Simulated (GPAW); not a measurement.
## BaO2 (I4/mmm): changed settings of a GW run in GPAW

A base run on BaO2 (I4/mmm), then changed inputs.

Main program and level: GPAW 26.7.0; LDA and many-body steps on it, plane waves.

### 1. Starting point

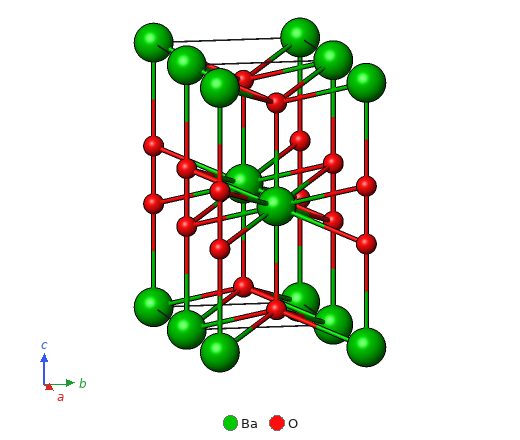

Start, viewed slightly off an axis; barium green, oxygen red. 2×1×1 cells are drawn. This picture shows the conventional cell, with its axes. Some periodic images of atoms are drawn too.

Structure file:

```
Ba O
1.0
    -1.90080    1.90080    3.38930
     1.90080   -1.90080    3.38930
     1.90080    1.90080   -3.38930
Ba O
1 2
Direct
  0.00000 0.00000 0.00000
  0.39070 0.39070 0.00000
  0.60930 0.60930 0.00000
```

The cell and positions come from the Crystallography Open Database and are kept as given unless a step says otherwise. Spin-orbit coupling is left out unless a step names it.

### 2. Base

This step: GPAW 26.7.0; G0W0 on LDA, plane waves, PAW.

G0W0 replaces the xc potential by the self-energy, built once from these orbitals. Only a window of levels is corrected, while the sums run over the empty bands that the input names.

run.py

```python
import json
import numpy as np
from gpaw.mpi import world
from gpaw.response.g0w0 import G0W0

gw = G0W0('full.gpw',
    filename='gw',
    kpts=[0, 12],
    bands=(9, 13),
    ecut=100,
    nbands=111,
    integrate_gamma='WS',
    ppa=True)
gw.calculate()
res = {mode: {k: v for k, v in r.items() if k != 'sigma_eskwn'}
       for mode, r in gw.all_results.items()}

if world.rank == 0:
    with open('result.json', 'w') as f:
        json.dump(res, f, default=lambda x: x.tolist())
```

Run with:

```console
mpirun -n 4 gpaw python run.py
```

Numbers of over 12 decimals in the logs are rounded to 6 here.

Output:

```text
Using integrator: PointIntegrator
FrequencyGridDescriptor(from 0.000+0.000j to 0.000+27.211j eV, 2 points)
Nonperiodic BCs:  [False False False]
Using integrator: PointIntegrator
FrequencyGridDescriptor(from 0.000+0.000j to 0.000+27.211j eV, 2 points)
Nonperiodic BCs:  [False False False]
  ___  _ _ _
 |   || | | |
 | | || | | |
 |__ ||_____|
 |___|

BZ k-points: Symmetries present (total): 16

  [... matrices ...]
64 k-points: 4 x 4 x 4 Monkhorst-Pack grid + [1/8,1/8,1/8]
13 k-points in the irreducible part of the Brillouin zone
       k-points in crystal coordinates                weights
   0:     0.00000000    0.00000000    0.00000000          1/64
   1:     0.25000000   -0.25000000    0.00000000          4/64
   2:     0.25000000   -0.25000000    0.25000000          4/64
   3:     0.25000000    0.00000000    0.00000000          8/64
   4:     0.25000000    0.25000000   -0.25000000          2/64
   5:     0.25000000    0.25000000    0.25000000          2/64
   6:     0.50000000    0.00000000    0.25000000          8/64
   7:     0.50000000    0.00000000    0.50000000          4/64
   8:     0.50000000    0.25000000    0.25000000         16/64
   9:     0.50000000    0.25000000    0.50000000          8/64
          ...
  12:     0.50000000    0.50000000    0.50000000          1/64

Distributing spins, k-points and bands (1 x 2 x 4) over 4 processes
Number of blocks: 1

Quasi particle states:
k-points (IBZ indices): [0, 12]
Band range: (9, 13)
  [... matrices ...]
Computational parameters:
Plane wave cut-off: 100 eV
Number of bands: 111
Coulomb cutoff: None
Broadening: 0.1 eV

fxc modes: GW
Kernel: RPA
Using Godby-Needs plasmon-pole approximation:
  Fitting energy: i*E0, E0 = 1.000 Hartree
Summing all q:

Calculating screened Coulomb potential
No Coulomb truncation
FrequencyGridDescriptor(from 0.000+0.000j to 0.000+27.211j eV, 2 points)
Removing empty qpoint cache files...

Calculating chi0 body with:
    Ground state adapter containing:
    Number of spins: 1
    Number of kpoints: 64
    Number of irreducible kpoints: 13
    Number of completely occupied states: 11
    Number of partially occupied states: 11
    Occupied states memory: 2.622604 M / cpu

    Linear response parametrization:
    q_c: [0.0, 0.0, 0.0]
    Number of frequency points: 2
    Planewave cutoff: 100.0
    Number of bands: 111
    Number of planewaves: 121
    Broadening (eta): 1e-06
    comm.size: 4
    kncomm.size: 4
    blockcomm.size: 1

    Memory estimate of potentially large arrays:
        chi0_wGG: 0.446808 M / cpu
Integrating chi0 body.

Symmetries of q_c:
    Direct symmetries (Uq -> q): 16
    Indirect symmetries (TUq -> q): 0
In total 16 allowed symmetries.

  [... matrices ...]
13 groups of equivalent kpoints. 79.6875% reduction.

Integral kind: response function
Integrating chi0 head and wings.

Symmetries of q_c:
    Direct symmetries (Uq -> q): 16
    Indirect symmetries (TUq -> q): 0
In total 16 allowed symmetries.

  [... matrices ...]
13 groups of equivalent kpoints. 79.6875% reduction.

Integral kind: response function wings

Calculating chi0 body with:
    Ground state adapter containing:
    Number of spins: 1
    Number of kpoints: 64
    Number of irreducible kpoints: 13
    Number of completely occupied states: 11
    Number of partially occupied states: 11
    Occupied states memory: 2.622604 M / cpu

[... the further q-points ...]

Results:
f:      Occupation numbers
eps:     KS-eigenvalues [eV]
vxc:     KS vxc [eV]
exx:     Exact exchange [eV]
sigma:   Self-energies [eV]
dsigma:  Self-energy derivatives
Z:       Renormalization factors
qp:      QP-energies [eV]

k-point 0 (0): (0.000, 0.000, 0.000)                GW
band       f     eps     vxc     exx   sigma  dsigma       Z      qp
                                                                   GW
   9   1.000   5.705 -18.693 -24.187   4.420  -0.286   0.777   4.869
  10   1.000   5.705 -18.693 -24.187   4.420  -0.286   0.777   4.869
  11   0.000  10.081 -11.282  -5.851  -3.887  -0.163   0.860  11.409
  12   0.000  11.343 -12.223  -6.831  -3.873  -0.166   0.857  12.646

k-point 1 (12): (0.500, 0.500, 0.500)                GW
band       f     eps     vxc     exx   sigma  dsigma       Z      qp
                                                                   GW
   9   1.000   6.915 -21.180 -26.691   4.696  -0.286   0.778   6.281
  10   1.000   6.915 -21.180 -26.691   4.696  -0.286   0.778   6.281
  11   0.000   8.887 -10.454  -5.375  -3.735  -0.160   0.862  10.046
  12   0.000  11.186 -21.207 -13.602  -4.645  -0.235   0.810  13.582
```

The job ended after 43 s (4 MPI ranks of Arm Neoverse V1, shared host; peak memory 1.3 GiB; 2.9 min of CPU time).

This step gave:

- G0W0 gap on the points computed: 3.765 eV
- least direct G0W0 gap on the computed points: 3.765 eV
- Z at the valence top: 0.7776
- Z at the conduction bottom: 0.8623
- starting gap on the mesh: 1.972 eV
- k of the valence top: 0.5, 0.5, 0.5
- k of the conduction bottom: 0.5, 0.5, 0.5

The gap on the mesh goes from 1.97 eV to 3.77 eV, a correction of +1.79 eV.

### 3. Fit frequency of the plasmon pole

Changes to run.py since step 2:

```diff
@@ -12,3 +12,4 @@
     integrate_gamma='WS',
-    ppa=True)
+    ppa=True,
+    E0=5.0)
 gw.calculate()
```

Run with:

```console
mpirun -n 4 gpaw python run.py
```

Output:

```text
Using integrator: PointIntegrator
FrequencyGridDescriptor(from 0.000+0.000j to 0.000+5.000j eV, 2 points)
Nonperiodic BCs:  [False False False]
Using integrator: PointIntegrator
FrequencyGridDescriptor(from 0.000+0.000j to 0.000+5.000j eV, 2 points)
Nonperiodic BCs:  [False False False]
  ___  _ _ _
 |   || | | |
 | | || | | |
 |__ ||_____|
 |___|

BZ k-points: Symmetries present (total): 16

  [... matrices ...]
64 k-points: 4 x 4 x 4 Monkhorst-Pack grid + [1/8,1/8,1/8]
13 k-points in the irreducible part of the Brillouin zone
       k-points in crystal coordinates                weights
   0:     0.00000000    0.00000000    0.00000000          1/64
   1:     0.25000000   -0.25000000    0.00000000          4/64
   2:     0.25000000   -0.25000000    0.25000000          4/64
[...]
9:     0.50000000    0.25000000    0.50000000          8/64
          ...
  12:     0.50000000    0.50000000    0.50000000          1/64

Distributing spins, k-points and bands (1 x 2 x 4) over 4 processes
Number of blocks: 1

Quasi particle states:
k-points (IBZ indices): [0, 12]
Band range: (9, 13)
  [... matrices ...]
Computational parameters:
Plane wave cut-off: 100 eV
Number of bands: 111
Coulomb cutoff: None
Broadening: 0.1 eV

fxc modes: GW
Kernel: RPA
Using Godby-Needs plasmon-pole approximation:
  Fitting energy: i*E0, E0 = 0.184 Hartree
Summing all q:

Calculating screened Coulomb potential
No Coulomb truncation
FrequencyGridDescriptor(from 0.000+0.000j to 0.000+5.000j eV, 2 points)
Removing empty qpoint cache files...

Calculating chi0 body with:
    Ground state adapter containing:
    Number of spins: 1
    Number of kpoints: 64
    Number of irreducible kpoints: 13
    Number of completely occupied states: 11
    Number of partially occupied states: 11
[...]
q_c: [0.0, 0.0, 0.0]
    Number of frequency points: 2
    Planewave cutoff: 100.0
    Number of bands: 111
    Number of planewaves: 121
    Broadening (eta): 1e-06
    comm.size: 4
    kncomm.size: 4
    blockcomm.size: 1

    Memory estimate of potentially large arrays:
        chi0_wGG: 0.446808 M / cpu
Integrating chi0 body.

Symmetries of q_c:
    Direct symmetries (Uq -> q): 16
    Indirect symmetries (TUq -> q): 0
In total 16 allowed symmetries.

  [... matrices ...]
13 groups of equivalent kpoints. 79.6875% reduction.

Integral kind: response function
Integrating chi0 head and wings.

Symmetries of q_c:
    Direct symmetries (Uq -> q): 16
    Indirect symmetries (TUq -> q): 0
In total 16 allowed symmetries.

  [... matrices ...]
13 groups of equivalent kpoints. 79.6875% reduction.

Integral kind: response function wings

Calculating chi0 body with:
    Ground state adapter containing:
    Number of spins: 1
    Number of kpoints: 64
    Number of irreducible kpoints: 13
    Number of completely occupied states: 11
    Number of partially occupied states: 11
    Occupied states memory: 2.622604 M / cpu

[... the further q-points ...]

Results:
f:      Occupation numbers
eps:     KS-eigenvalues [eV]
vxc:     KS vxc [eV]
exx:     Exact exchange [eV]
sigma:   Self-energies [eV]
dsigma:  Self-energy derivatives
Z:       Renormalization factors
qp:      QP-energies [eV]

k-point 0 (0): (0.000, 0.000, 0.000)                GW
band       f     eps     vxc     exx   sigma  dsigma       Z      qp
                                                                   GW
   9   1.000   5.705 -18.693 -24.187   4.630  -0.350   0.741   5.064
  10   1.000   5.705 -18.693 -24.187   4.630  -0.350   0.741   5.064
  11   0.000  10.081 -11.282  -5.851  -3.679  -0.205   0.830  11.535
[...]
k-point 1 (12): (0.500, 0.500, 0.500)                GW
band       f     eps     vxc     exx   sigma  dsigma       Z      qp
                                                                   GW
[...]
11   0.000   8.887 -10.454  -5.375  -3.510  -0.199   0.834  10.196
  12   0.000  11.186 -21.207 -13.602  -4.621  -0.340   0.746  13.413
```

The job ended after 42 s (4 MPI ranks; peak memory 1.2 GiB).

This step gave:

```
G0W0 gap on the points computed              : 3.767 eV
least direct G0W0 gap on the computed points : 3.767 eV
Z at the valence top                         : 0.7380
Z at the conduction bottom                   : 0.8339
starting gap on the mesh                     : 1.972 eV
k of the valence top                         : 0.5, 0.5, 0.5
k of the conduction bottom                   : 0.5, 0.5, 0.5
```

Against G0W0 in GPAW (4×4×4 mesh, 111 bands, screening to 100 eV, Godby-Needs plasmon pole), the gap moves by +0.002 eV.

### 4. Fewer bands

Changes to run.py since step 3:

```diff
@@ -10,6 +10,5 @@
     ecut=100,
-    nbands=111,
+    nbands=21,
     integrate_gamma='WS',
-    ppa=True,
-    E0=5.0)
+    ppa=True)
 gw.calculate()
```

Run with:

```console
mpirun -n 4 gpaw python run.py
```

Output:

```text
Using integrator: PointIntegrator
FrequencyGridDescriptor(from 0.000+0.000j to 0.000+27.211j eV, 2 points)
Nonperiodic BCs:  [False False False]
Using integrator: PointIntegrator
FrequencyGridDescriptor(from 0.000+0.000j to 0.000+27.211j eV, 2 points)
Nonperiodic BCs:  [False False False]
  ___  _ _ _
 |   || | | |
 | | || | | |
 |__ ||_____|
 |___|

BZ k-points: Symmetries present (total): 16

  [... matrices ...]
64 k-points: 4 x 4 x 4 Monkhorst-Pack grid + [1/8,1/8,1/8]
13 k-points in the irreducible part of the Brillouin zone
       k-points in crystal coordinates                weights
   0:     0.00000000    0.00000000    0.00000000          1/64
   1:     0.25000000   -0.25000000    0.00000000          4/64
   2:     0.25000000   -0.25000000    0.25000000          4/64
[...]
9:     0.50000000    0.25000000    0.50000000          8/64
          ...
  12:     0.50000000    0.50000000    0.50000000          1/64

Distributing spins, k-points and bands (1 x 2 x 4) over 4 processes
Number of blocks: 1

Quasi particle states:
k-points (IBZ indices): [0, 12]
Band range: (9, 13)
  [... matrices ...]
Computational parameters:
Plane wave cut-off: 100 eV
Number of bands: 21
Coulomb cutoff: None
Broadening: 0.1 eV

fxc modes: GW
Kernel: RPA
Using Godby-Needs plasmon-pole approximation:
  Fitting energy: i*E0, E0 = 1.000 Hartree
Summing all q:

Calculating screened Coulomb potential
No Coulomb truncation
FrequencyGridDescriptor(from 0.000+0.000j to 0.000+27.211j eV, 2 points)
Removing empty qpoint cache files...

Calculating chi0 body with:
    Ground state adapter containing:
    Number of spins: 1
    Number of kpoints: 64
    Number of irreducible kpoints: 13
    Number of completely occupied states: 11
    Number of partially occupied states: 11
[...]
q_c: [0.0, 0.0, 0.0]
    Number of frequency points: 2
    Planewave cutoff: 100.0
    Number of bands: 21
    Number of planewaves: 121
    Broadening (eta): 1e-06
    comm.size: 4
    kncomm.size: 4
    blockcomm.size: 1

    Memory estimate of potentially large arrays:
        chi0_wGG: 0.446808 M / cpu
Integrating chi0 body.

Symmetries of q_c:
    Direct symmetries (Uq -> q): 16
    Indirect symmetries (TUq -> q): 0
In total 16 allowed symmetries.

  [... matrices ...]
13 groups of equivalent kpoints. 79.6875% reduction.

Integral kind: response function
Integrating chi0 head and wings.

Symmetries of q_c:
    Direct symmetries (Uq -> q): 16
    Indirect symmetries (TUq -> q): 0
In total 16 allowed symmetries.

  [... matrices ...]
13 groups of equivalent kpoints. 79.6875% reduction.

Integral kind: response function wings

Calculating chi0 body with:
    Ground state adapter containing:
    Number of spins: 1
    Number of kpoints: 64
    Number of irreducible kpoints: 13
    Number of completely occupied states: 11
    Number of partially occupied states: 11
    Occupied states memory: 2.622604 M / cpu

[... the further q-points ...]

Results:
f:      Occupation numbers
eps:     KS-eigenvalues [eV]
vxc:     KS vxc [eV]
exx:     Exact exchange [eV]
sigma:   Self-energies [eV]
dsigma:  Self-energy derivatives
Z:       Renormalization factors
qp:      QP-energies [eV]

k-point 0 (0): (0.000, 0.000, 0.000)                GW
band       f     eps     vxc     exx   sigma  dsigma       Z      qp
                                                                   GW
   9   1.000   5.705 -18.693 -24.187   5.164  -0.295   0.772   5.450
  10   1.000   5.705 -18.693 -24.187   5.164  -0.295   0.772   5.450
  11   0.000  10.081 -11.282  -5.851  -2.525  -0.147   0.872  12.614
[...]
k-point 1 (12): (0.500, 0.500, 0.500)                GW
band       f     eps     vxc     exx   sigma  dsigma       Z      qp
                                                                   GW
[...]
11   0.000   8.887 -10.454  -5.375  -2.523  -0.146   0.873  11.118
  12   0.000  11.186 -21.207 -13.602  -3.642  -0.291   0.774  14.254
```

Wall time 12 s (4 MPI ranks); peak memory 1.1 GiB; 48 s of CPU time.

This step gave:

| Quantity | Value |
| --- | --- |
| G0W0 gap on the points computed | 4.277 eV |
| least direct G0W0 gap on the computed points | 4.277 eV |
| Z at the valence top | 0.7692 |
| Z at the conduction bottom | 0.8726 |
| starting gap on the mesh | 1.972 eV |
| k of the valence top | 0.5, 0.5, 0.5 |
| k of the conduction bottom | 0.5, 0.5, 0.5 |

### 5. Low response cutoff

Changes to run.py since step 4:

```diff
@@ -9,4 +9,4 @@
     bands=(9, 13),
-    ecut=100,
-    nbands=21,
+    ecut=20,
+    nbands=111,
     integrate_gamma='WS',
```

Run with:

```console
mpirun -n 4 gpaw python run.py
```

Output:

```text
Using integrator: PointIntegrator
FrequencyGridDescriptor(from 0.000+0.000j to 0.000+27.211j eV, 2 points)
Nonperiodic BCs:  [False False False]
Using integrator: PointIntegrator
FrequencyGridDescriptor(from 0.000+0.000j to 0.000+27.211j eV, 2 points)
Nonperiodic BCs:  [False False False]
  ___  _ _ _
 |   || | | |
 | | || | | |
 |__ ||_____|
 |___|

BZ k-points: Symmetries present (total): 16

  [... matrices ...]
64 k-points: 4 x 4 x 4 Monkhorst-Pack grid + [1/8,1/8,1/8]
13 k-points in the irreducible part of the Brillouin zone
       k-points in crystal coordinates                weights
   0:     0.00000000    0.00000000    0.00000000          1/64
   1:     0.25000000   -0.25000000    0.00000000          4/64
   2:     0.25000000   -0.25000000    0.25000000          4/64
[...]
9:     0.50000000    0.25000000    0.50000000          8/64
          ...
  12:     0.50000000    0.50000000    0.50000000          1/64

Distributing spins, k-points and bands (1 x 2 x 4) over 4 processes
Number of blocks: 1

Quasi particle states:
k-points (IBZ indices): [0, 12]
Band range: (9, 13)
  [... matrices ...]
Computational parameters:
Plane wave cut-off: 20 eV
Number of bands: 111
Coulomb cutoff: None
Broadening: 0.1 eV

fxc modes: GW
Kernel: RPA
Using Godby-Needs plasmon-pole approximation:
  Fitting energy: i*E0, E0 = 1.000 Hartree
Summing all q:

Calculating screened Coulomb potential
No Coulomb truncation
FrequencyGridDescriptor(from 0.000+0.000j to 0.000+27.211j eV, 2 points)
Removing empty qpoint cache files...

Calculating chi0 body with:
    Ground state adapter containing:
    Number of spins: 1
    Number of kpoints: 64
    Number of irreducible kpoints: 13
    Number of completely occupied states: 11
    Number of partially occupied states: 11
[...]
q_c: [0.0, 0.0, 0.0]
    Number of frequency points: 2
    Planewave cutoff: 20.0
    Number of bands: 111
    Number of planewaves: 11
    Broadening (eta): 1e-06
    comm.size: 4
    kncomm.size: 4
    blockcomm.size: 1

    Memory estimate of potentially large arrays:
        chi0_wGG: 0.00369263 M / cpu
Integrating chi0 body.

Symmetries of q_c:
    Direct symmetries (Uq -> q): 16
    Indirect symmetries (TUq -> q): 0
In total 16 allowed symmetries.

  [... matrices ...]
13 groups of equivalent kpoints. 79.6875% reduction.

Integral kind: response function
Integrating chi0 head and wings.

Symmetries of q_c:
    Direct symmetries (Uq -> q): 16
    Indirect symmetries (TUq -> q): 0
In total 16 allowed symmetries.

  [... matrices ...]
13 groups of equivalent kpoints. 79.6875% reduction.

Integral kind: response function wings

Calculating chi0 body with:
    Ground state adapter containing:
    Number of spins: 1
    Number of kpoints: 64
    Number of irreducible kpoints: 13
    Number of completely occupied states: 11
    Number of partially occupied states: 11
    Occupied states memory: 2.622604 M / cpu

[... the further q-points ...]

Results:
f:      Occupation numbers
eps:     KS-eigenvalues [eV]
vxc:     KS vxc [eV]
exx:     Exact exchange [eV]
sigma:   Self-energies [eV]
dsigma:  Self-energy derivatives
Z:       Renormalization factors
qp:      QP-energies [eV]

k-point 0 (0): (0.000, 0.000, 0.000)                GW
band       f     eps     vxc     exx   sigma  dsigma       Z      qp
                                                                   GW
   9   1.000   5.705 -18.693 -24.187   3.960  -0.220   0.819   4.447
  10   1.000   5.705 -18.693 -24.187   3.960  -0.220   0.819   4.447
  11   0.000  10.081 -11.282  -5.851  -3.769  -0.157   0.864  11.518
[...]
k-point 1 (12): (0.500, 0.500, 0.500)                GW
band       f     eps     vxc     exx   sigma  dsigma       Z      qp
                                                                   GW
[...]
11   0.000   8.887 -10.454  -5.375  -3.682  -0.156   0.865  10.097
  12   0.000  11.186 -21.207 -13.602  -4.003  -0.213   0.824  14.155
```

Elapsed: 36 s, on 4 MPI ranks; peak memory 1.2 GiB; 2.4 min of CPU time.

Numbers from this step:

```yaml
g0w0_gap_on_the_points_computed: 4.400 eV
least_direct_g0w0_gap_on_the_computed_points: 4.400 eV
z_at_the_valence_top: 0.8242
z_at_the_conduction_bottom: 0.8654
starting_gap_on_the_mesh: 1.972 eV
k_of_the_valence_top: 0.5, 0.5, 0.5
k_of_the_conduction_bottom: 0.5, 0.5, 0.5
```

(Part 1 of 2 ends here.)

[Paths, hosts, dates, memory and timing lines, banners, echoed tables and standing remarks are left out of the program output.]

[Logs are printed without paths, hosts, clocks, repeated set-up lines and the standing remarks that a program may print on its own settings, such as how far it seeks lower states.]

[Runs of the session that timed out or met a known fault of the program may be left out.]

[Hosts, paths, dates, database ids (printed as entryN), source tags and the programs' standing remarks are cut or masked in the printed files.]
